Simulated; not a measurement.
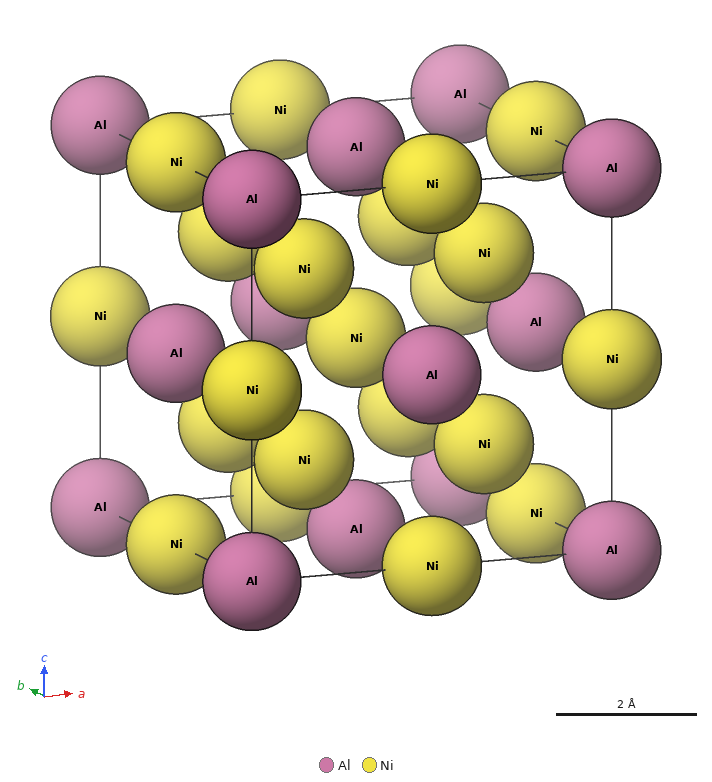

Fig. 1: The starting structure (spheres-only view of the cell 4 times as large as that of the calculation, set on its symmetry axes, seen slightly off an axis).

# Run report: AlNi3, geometry relaxation (part 1 of 3)

The run: geometry relaxation of AlNi3 (Fm-3m, 4 atoms in the cell). Method and program: DFT r2SCAN, scalar-relativistic, plane waves, PAW, spin-polarised.

The structure was made by swapping elements on the sites of another compound; it need not be a known phase. It belongs to a series of runs on one base structure; here: Cu -> Ni on all its sites, cell and atoms relaxed.

## The input
```yaml
crystal:
  lattice:
    - [0.0, 2.8003632241, 2.8003632241]
    - [2.8003632241, 0.0, 2.8003632241]
    - [2.8003632241, 2.8003632241, 0.0]
  atoms:
    - { symbol: Al, position: [0.0, 0.0, 0.0] }
    - { symbol: Ni, position: [0.5, 0.5, 0.5], spin: 0.13 }
    - { symbol: Ni, position: [0.25, 0.25, 0.25] }
    - { symbol: Ni, position: [0.75, 0.75, 0.75] }
basis:
  ecutwfc: 500
kpoints:
  mp_grid: { grid: [14, 14, 14] }
hamiltonian:
  xc: r2scan
scf:
  occupations: { method: gaussian, width: 0.1 }
output:
  forces: true
  stress: true
  eigenvalues: true
  populations: true
magnetization:
  spin_polarized: true
relax:
  adjacent_minimum: "off"
  f_tol: 0.01
  max_steps: 60
  cell: { stress_tol: 0.1 }
```

Launched with:
```bash
dft run input.yaml --threads 1 --pin off --max-ram 2560MiB --backend cpu --events-out ev --progress --plain --runs-dir out
```

## Log
```
Engine: dft, aarch64-unknown-linux-gnu
Pseudopotentials: kind: paw
Pseudopotential: Al, paw, valence charge 3, recommended cutoff 500 eV (meta_gga), Al.paw
Pseudopotential: Ni, paw, valence charge 18, recommended cutoff 500 eV (meta_gga), Ni.paw
Functional definition: r2SCAN
  parameter k0 = 0.174
  parameter k1 = 0.065
  parameter a1 = 4.9479
  exchange = r2scan_x(k0 = k0, k1 = k1, a1 = a1)
  correlation = r2scan_c
Crystal: 4 atoms, lattice volume = 43.921 Å³
Basis set: ecut = 500 eV, 1139 PW (Γ), exchange–correlation on 120×120×120 points (64 copies of the dense FFT grid, shifted against one another)
Bands: 35, of which v1, the nominal top of the filled ones, is band 29 counted from 1 (28 counted from 0)
Symmetry: 48 space group operations
Space group: Fm-3m (ITA 225), of the structure as read, at distance tolerance 3.5e-5 Å
Magnetic group: BNS 225.116 (UNI 1618), of the structure as read, at distance tolerance 3.5e-5 Å
k-points: 104 of 2744
Non-local potential: Al, projectors of the file, l = 0: 2, l = 1: 2, l = 2: 1
Non-local potential: Ni, projectors of the file, l = 0: 3, l = 1: 2, l = 2: 3, l = 3: 1
PAW form: soft (Blöchl's): semilocal exchange-correlation on the pseudo side does not see the compensation charge
PAW frozen core: Al, regenerated for the run's functional (the file was generated under x = pbe(κ = 0.804, μ = 0.2195149727645171), c = pbe(β = 0.06672455060314922))
PAW frozen core: Ni, regenerated for the run's functional (the file was generated under x = pbe(κ = 0.804, μ = 0.2195149727645171), c = pbe(β = 0.06672455060314922))
PAW one-centre angular grid: Al, 302 points (default); XC on 160 Gauss nodes
PAW one-centre angular grid: Ni, 590 points (default); XC on 160 Gauss nodes
Initial density: superposition of atomic densities (chi_scale 0.1, normalization cell)
Starting moments: Σ|m| = 0.13 μB on 1 of 4 sites
Initial wavefunctions: pseudopotential atomic-orbital guess
Functional: x = r2scan, c = r2scan; τ floored in thin density (d = 2e-4 eV/Å³)
iter 1 solved again at ethr=9.29e-4 eV; its pass at ethr=3.10e-3 eV (dr2=5.29e-1 eV) is discarded
SCF iter   1: F=—  HF=-18073.773202 eV  |F-HF|=—  |Δ(HF+E_count)|=         —  Δρ=2.03e-2 (↑1.81e-2 ↓2.03e-2)  dr2=4.46e-1  dr2_τ=1.89e-2  dr2_m=2.23e-3  M=0.134 μB ∫|m|=0.173 μB  β_m=1.00  ethr=9.29e-4  ⟨swp⟩=3.8  Hψ=39807  notcnv=0
Mixer restart at iter 1: flushing history
preconditioner: auto → Kerker (q_TF=auto, 2.849 Å⁻¹)  [metal: Δε(μ)=0.005 eV  Ē_g=7.596 eV  σ=0.100 eV  W_gap=0.03  n_scr=14 (ndim 8)  ℏωp=32.2 eV  f_vac=0.000  D(μ)=4.16/eV (n_scr^D=58)]
spin=Collinear: Kerker preconditioning applied to the charge; magnetization (m = ρ↑ − ρ↓) channel mixes plain (no charge-response kernel on spin).
SCF iter   2: F=—  HF=-18073.795734 eV  |F-HF|=—  |Δ(HF+E_count)|=   2.25e-2  Δρ=1.69e-2 (↑1.69e-2 ↓1.66e-2)  dr2=4.02e-1  dr2_τ=1.14e-3  dr2_m=3.89e-4  M=0.136 μB ∫|m|=0.194 μB  β_m=1.00  ethr=7.82e-4  ⟨swp⟩=4.6  Hψ=16622  notcnv=0  defer=107  κ⁻¹=1.0e0(r=1)
SCF iter   3: F=—  HF=-18074.712343 eV  |F-HF|=—  |Δ(HF+E_count)|=   9.17e-1  Δρ=1.72e-2 (↑1.72e-2 ↓1.70e-2)  dr2=4.50e-1  dr2_τ=8.67e-4  dr2_m=1.59e-4  M=0.134 μB ∫|m|=0.197 μB  β_m=1.00  ethr=7.04e-4  ⟨swp⟩=2.0  Hψ=9866  notcnv=0  defer=267  κ⁻¹=2.5e-3(r=2)
SCF iter   4: F=—  HF=-18076.848262 eV  |F-HF|=—  |Δ(HF+E_count)|=    2.14e0  Δρ=1.08e-2 (↑1.08e-2 ↓1.06e-2)  dr2=2.81e-1  dr2_τ=7.38e-4  dr2_m=4.54e-5  M=0.124 μB ∫|m|=0.199 μB  β_m=1.00  ethr=7.04e-4  ⟨swp⟩=3.0  Hψ=13133  notcnv=0  defer=267  κ⁻¹=1.3e-3(r=3)
SCF iter   5: F=—  HF=-18077.689760 eV  |F-HF|=—  |Δ(HF+E_count)|=         —  Δρ=8.13e-3 (↑6.12e-3 ↓8.13e-3)  dr2=1.41e-1  dr2_τ=1.51e-4  dr2_m=1.09e-3  M=0.083 μB ∫|m|=0.180 μB  β_m=1.00  ethr=4.92e-4  ⟨swp⟩=3.1  Hψ=13300  notcnv=0  defer=270
Mixer restart at iter 5: flushing history
SCF iter   6: F=—  HF=-18077.700830 eV  |F-HF|=—  |Δ(HF+E_count)|=   1.11e-2  Δρ=5.27e-3 (↑4.87e-3 ↓5.27e-3)  dr2=8.26e-2  dr2_τ=1.40e-4  dr2_m=1.22e-4  M=0.076 μB ∫|m|=0.174 μB  β_m=0.30  ethr=2.47e-4  ⟨swp⟩=1.0  Hψ=8089  notcnv=0  defer=270  κ⁻¹=1.0e0(r=1)
SCF iter   7: F=—  HF=-18077.692587 eV  |F-HF|=—  |Δ(HF+E_count)|=   8.24e-3  Δρ=2.78e-3 (↑2.69e-3 ↓2.78e-3)  dr2=1.86e-2  dr2_τ=4.35e-5  dr2_m=4.42e-4  M=0.057 μB ∫|m|=0.155 μB  β_m=0.30  ethr=1.45e-4  ⟨swp⟩=2.0  Hψ=11770  notcnv=0  defer=276  κ⁻¹=4.1e-2(r=2)
SCF iter   8: F=—  HF=-18077.684859 eV  |F-HF|=—  |Δ(HF+E_count)|=   7.73e-3  Δρ=3.74e-3 (↑1.60e-3 ↓3.74e-3)  dr2=6.75e-3  dr2_τ=1.75e-5  dr2_m=6.11e-4  M=0.042 μB ∫|m|=0.138 μB  β_m=1.00  ethr=3.26e-5  ⟨swp⟩=2.0  Hψ=12501  notcnv=0  defer=278  κ⁻¹=8.0e-3(r=3)
SCF iter   9: F=—  HF=-18077.691315 eV  |F-HF|=—  |Δ(HF+E_count)|=   6.46e-3  Δρ=1.27e-3 (↑1.27e-3 ↓9.70e-4)  dr2=1.48e-3  dr2_τ=5.34e-6  dr2_m=4.33e-5  M=0.042 μB ∫|m|=0.130 μB  β_m=1.00  ethr=1.18e-5  ⟨swp⟩=2.4  Hψ=12627  notcnv=0  defer=275  κ⁻¹=1.6e-3(r=4)
SCF iter  10: F=—  HF=-18077.691240 eV  |F-HF|=—  |Δ(HF+E_count)|=   7.56e-5  Δρ=6.45e-4 (↑6.45e-4 ↓5.15e-4)  dr2=4.70e-4  dr2_τ=1.77e-6  dr2_m=7.48e-6  M=0.039 μB ∫|m|=0.121 μB  β_m=1.00  ethr=2.59e-6  ⟨swp⟩=1.4  Hψ=8304  notcnv=0  defer=276  κ⁻¹=1.5e-3(r=5)
SCF iter  11: F=—  HF=-18077.691186 eV  |F-HF|=—  |Δ(HF+E_count)|=   5.37e-5  Δρ=3.44e-4 (↑3.44e-4 ↓3.19e-4)  dr2=6.19e-5  dr2_τ=4.02e-7  dr2_m=3.35e-6  M=0.035 μB ∫|m|=0.111 μB  β_m=1.00  ethr=8.25e-7  ⟨swp⟩=2.0  Hψ=10465  notcnv=0  defer=277  κ⁻¹=1.3e-4(r=6)
SCF iter  12: F=—  HF=-18077.691348 eV  |F-HF|=—  |Δ(HF+E_count)|=   1.62e-4  Δρ=3.35e-4 (↑2.35e-4 ↓3.35e-4)  dr2=3.44e-5  dr2_τ=1.76e-7  dr2_m=1.04e-5  M=0.033 μB ∫|m|=0.106 μB  β_m=1.00  ethr=1.09e-7  ⟨swp⟩=2.0  Hψ=12728  notcnv=0  defer=276  κ⁻¹=3.7e-5(r=7)
SCF iter  13: F=—  HF=-18077.691348 eV  |F-HF|=—  |Δ(HF+E_count)|=   1.31e-7  Δρ=1.41e-4 (↑1.41e-4 ↓1.34e-4)  dr2=4.26e-6  dr2_τ=4.62e-8  dr2_m=6.61e-6  M=0.030 μB ∫|m|=0.098 μB  β_m=1.00  ethr=6.04e-8  ⟨swp⟩=2.0  Hψ=12970  notcnv=0  defer=276  κ⁻¹=4.0e-6(r=8)
SCF iter  14: F=—  HF=-18077.691404 eV  |F-HF|=—  |Δ(HF+E_count)|=   5.65e-5  Δρ=1.38e-4 (↑8.94e-5 ↓1.38e-4)  dr2=9.50e-7  dr2_τ=1.79e-8  dr2_m=5.08e-6  M=0.028 μB ∫|m|=0.092 μB  β_m=1.00  ethr=7.48e-9  ⟨swp⟩=2.1  Hψ=13230  notcnv=0  defer=276  κ⁻¹=2.1e-6(r=8)
SCF iter  15: F=—  HF=-18077.691450 eV  |F-HF|=—  |Δ(HF+E_count)|=   4.59e-5  Δρ=1.09e-4 (↑8.88e-5 ↓1.09e-4)  dr2=1.25e-6  dr2_τ=1.15e-8  dr2_m=3.54e-6  M=0.024 μB ∫|m|=0.078 μB  β_m=1.00  ethr=1.67e-9  ⟨swp⟩=3.1  Hψ=16085  notcnv=0  defer=276  κ⁻¹=3.1e-6(r=8)
SCF iter  16: F=—  HF=-18077.691453 eV  |F-HF|=—  |Δ(HF+E_count)|=   3.15e-6  Δρ=1.08e-4 (↑9.00e-5 ↓1.08e-4)  dr2=1.67e-6  dr2_τ=1.20e-8  dr2_m=3.36e-6  M=0.023 μB ∫|m|=0.076 μB  β_m=1.00  ethr=1.67e-9  ⟨swp⟩=2.0  Hψ=11776  notcnv=0  defer=276  κ⁻¹=2.2e-7(r=8)
SCF iter  17: F=—  HF=-18077.691464 eV  |F-HF|=—  |Δ(HF+E_count)|=   1.11e-5  Δρ=1.14e-4 (↑7.65e-5 ↓1.14e-4)  dr2=1.57e-6  dr2_τ=9.97e-9  dr2_m=3.31e-6  M=0.024 μB ∫|m|=0.076 μB  β_m=1.00  ethr=1.67e-9  ⟨swp⟩=2.0  Hψ=13297  notcnv=0  defer=276  κ⁻¹=3.4e-7(r=8)
SCF iter  18: F=—  HF=-18077.691477 eV  |F-HF|=—  |Δ(HF+E_count)|=   1.28e-5  Δρ=1.09e-4 (↑7.05e-5 ↓1.09e-4)  dr2=5.59e-7  dr2_τ=9.45e-9  dr2_m=3.22e-6  M=0.022 μB ∫|m|=0.072 μB  β_m=1.00  ethr=1.67e-9  ⟨swp⟩=2.1  Hψ=13038  notcnv=0  defer=276  κ⁻¹=1.9e-6(r=8)
SCF iter  19: F=—  HF=-18077.691562 eV  |F-HF|=—  |Δ(HF+E_count)|=   8.46e-5  Δρ=4.53e-5 (↑3.97e-5 ↓4.53e-5)  dr2=1.53e-7  dr2_τ=2.51e-9  dr2_m=6.61e-7  M=0.010 μB ∫|m|=0.032 μB  β_m=1.00  ethr=9.81e-10  ⟨swp⟩=4.0  Hψ=20128  notcnv=0  defer=276  κ⁻¹=1.3e-5(r=8)
SCF iter  20: F=—  HF=-18077.691575 eV  |F-HF|=—  |Δ(HF+E_count)|=   1.29e-5  Δρ=2.80e-5 (↑1.90e-5 ↓2.80e-5)  dr2=1.86e-7  dr2_τ=1.22e-9  dr2_m=1.49e-7  M=0.005 μB ∫|m|=0.018 μB  β_m=1.00  ethr=2.69e-10  ⟨swp⟩=4.0  Hψ=20772  notcnv=0  defer=276  κ⁻¹=6.0e-6(r=8)
SCF iter  21: F=—  HF=-18077.691583 eV  |F-HF|=—  |Δ(HF+E_count)|=   8.10e-6  Δρ=1.32e-5 (↑6.65e-6 ↓1.32e-5)  dr2=6.10e-8  dr2_τ=4.57e-10  dr2_m=9.95e-9  M=0.001 μB ∫|m|=0.003 μB  β_m=1.00  ethr=2.69e-10  ⟨swp⟩=3.9  Hψ=20407  notcnv=0  defer=277  κ⁻¹=4.2e-5(r=8)
SCF iter  22: F=—  HF=-18077.691583 eV  |F-HF|=—  |Δ(HF+E_count)|=   2.49e-7  Δρ=7.70e-6 (↑7.70e-6 ↓6.44e-6)  dr2=1.26e-8  dr2_τ=2.86e-10  dr2_m=7.49e-9  M=-0.001 μB ∫|m|=0.004 μB  β_m=1.00  ethr=1.07e-10  ⟨swp⟩=3.4  Hψ=18046  notcnv=0  defer=277  κ⁻¹=7.5e-5(r=8)
SCF iter  23: F=—  HF=-18077.691583 eV  |F-HF|=—  |Δ(HF+E_count)|=   7.67e-7  Δρ=7.31e-6 (↑7.31e-6 ↓2.95e-6)  dr2=1.57e-8  dr2_τ=1.52e-10  dr2_m=8.44e-9  M=-0.001 μB ∫|m|=0.002 μB  β_m=1.00  ethr=2.21e-11  ⟨swp⟩=3.0  Hψ=16097  notcnv=0  defer=277  κ⁻¹=4.6e-4(r=8)
SCF iter  24: F=—  HF=-18077.691583 eV  |F-HF|=—  |Δ(HF+E_count)|=   5.61e-8  Δρ=2.42e-6 (↑2.42e-6 ↓9.75e-7)  dr2=1.42e-9  dr2_τ=7.38e-12  dr2_m=6.01e-10  M=0.000 μB ∫|m|=0.002 μB  β_m=1.00  ethr=2.21e-11  ⟨swp⟩=3.8  Hψ=20081  notcnv=0  defer=277  κ⁻¹=9.8e-5(r=8)
SCF iter  25: F=—  HF=-18077.691584 eV  |F-HF|=—  |Δ(HF+E_count)|=   3.27e-8  Δρ=3.21e-6 (↑3.21e-6 ↓2.34e-6)  dr2=3.11e-9  dr2_τ=1.47e-11  dr2_m=2.18e-9  M=0.000 μB ∫|m|=0.001 μB  β_m=1.00  ethr=2.49e-12  ⟨swp⟩=2.8  Hψ=14346  notcnv=0  defer=277  κ⁻¹=6.3e-5(r=8)
SCF iter  26: F=—  HF=-18077.691584 eV  |F-HF|=—  |Δ(HF+E_count)|=   1.58e-8  Δρ=2.61e-6 (↑2.61e-6 ↓9.20e-7)  dr2=2.22e-9  dr2_τ=8.45e-12  dr2_m=9.18e-10  M=0.000 μB ∫|m|=0.001 μB  β_m=1.00  ethr=2.49e-12  ⟨swp⟩=3.0  Hψ=15695  notcnv=0  defer=277  κ⁻¹=1.0e-5(r=8)
SCF iter  27: F=—  HF=-18077.691584 eV  |F-HF|=—  |Δ(HF+E_count)|=   7.44e-9  Δρ=1.07e-6 (↑1.07e-6 ↓9.86e-7)  dr2=7.88e-10  dr2_τ=2.34e-12  dr2_m=5.25e-11  M=0.000 μB ∫|m|=0.000 μB  β_m=1.00  ethr=2.49e-12  ⟨swp⟩=3.0  Hψ=15601  notcnv=0  defer=277  κ⁻¹=2.7e-5(r=8)
SCF iter  28: F=—  HF=-18077.691584 eV  |F-HF|=—  |Δ(HF+E_count)|=  9.46e-10  Δρ=1.75e-6 (↑1.75e-6 ↓1.37e-6)  dr2=3.58e-9  dr2_τ=7.41e-12  dr2_m=6.14e-11  M=0.000 μB ∫|m|=0.000 μB  β_m=1.00  ethr=1.38e-12  ⟨swp⟩=7.2  Hψ=28798  notcnv=0  κ⁻¹=3.4e-5(r=8)
SCF iter  29: F=—  HF=-18077.691584 eV  |F-HF|=—  |Δ(HF+E_count)|=   1.22e-9  Δρ=1.17e-6 (↑2.47e-7 ↓1.17e-6)  dr2=4.89e-10  dr2_τ=2.07e-12  dr2_m=1.39e-10  M=-0.000 μB ∫|m|=0.000 μB  β_m=1.00  ethr=1.38e-12  ⟨swp⟩=4.4  Hψ=25128  notcnv=0  κ⁻¹=8.5e-5(r=8)
SCF iter  30: F=-18077.691584 eV  HF=-18077.691584 eV  |F-HF|=4.40e-10  |Δ(HF+E_count)|=   2.58e-9  Δρ=7.10e-7 (↑7.10e-7 ↓6.75e-7)  dr2=5.99e-10  dr2_τ=7.67e-13  dr2_m=1.35e-12  M=-0.000 μB ∫|m|=0.000 μB  ethr=1.00e-12  ⟨swp⟩=4.1  Hψ=22130  notcnv=0
WARN: the starting moments were not kept: the SCF closed with an absolute magnetisation of 5.2e-5 μB, where they sum to 0.13 μB in size (1 site). That is at most 0.1 of that sum. Measured as dr2_m measures the in/out step, that magnetisation stands 3.8e-9 eV from none, at or under the dr2_threshold of 1.0e-7 eV: it is no larger than a step whose dr2_m would equal this threshold. The system may hold no moment; this SCF shows only that its start led to no more than that. To try another start: raise the starting moments (crystal.atoms[].spin, magnetization.per_species, magnetization.initial_magnetization, or on a non-collinear deck that types none of these the spinor_matrix: blocks that start its atoms; where the total moment is fixed, keep their sum and leave initial_magnetization as it is; typed ones take the place of any that the run laid by itself, positive ones on a crystal's lanthanoids without a Hubbard term where scf.initial_density.shell_occupations: [] is typed) or, if the notice of its spin-set hold's release reads "site moments contracting" or "site moments show no strong build", lengthen the hold (scf.mixing.spin_hold: { on: { confirm: 4 } }). Each may lead to a state that holds a moment. A second SCF, from the converged charge density, with the starting moments and any scf.initial_density.shell_occupations laid on it anew, would have followed, and was not run: the deck does not ask for one (magnetization.retry_lost_moments is false, the default). To let it run, set magnetization.retry_lost_moments: true and run the deck again, where that key's refused combinations let it; where memory then withholds it, that run's warning says so.
SCF 1 converged in 30 iterations: F = -18077.691584 eV  dr2 = 5.99e-10
  greatest PAW one-centre occupation: 1.001 electrons in one spin orbital (limit 2), on the Ni atom at site 1 (counted from 0), in its partial waves of l = 1
relax step   1: F+E_penalty+E_count = -18077.69158355 eV  Δ(F+E_penalty+E_count) = +0.000e0 eV  max|allowed force component| = 4.626e-17 eV/Å  Δτ_max = 0.0000 Å  P = +0.324 GPa  Ω = 43.921 Å³  (30 SCF iters, dr2 threshold 1.00e-7 eV, accepted)
Crystal: 4 atoms, lattice volume = 43.959 Å³
Initial density: handed on by an earlier stage of this run
Starting moments: Σ|m| = 0.13 μB on 1 of 4 sites; this step starts from the density that it was given
Initial wavefunctions: those handed on with the density
iter 1 solved again at ethr=4.33e-8 eV; its pass at ethr=3.10e-3 eV (dr2=2.47e-5 eV) is discarded
```

The r2SCAN cell relaxation behind this (4 atoms in its input) needed 3.5 min on one thread of Arm Neoverse V2, with a peak memory of 0.7 GiB. The host was shared, and the program was a development build.
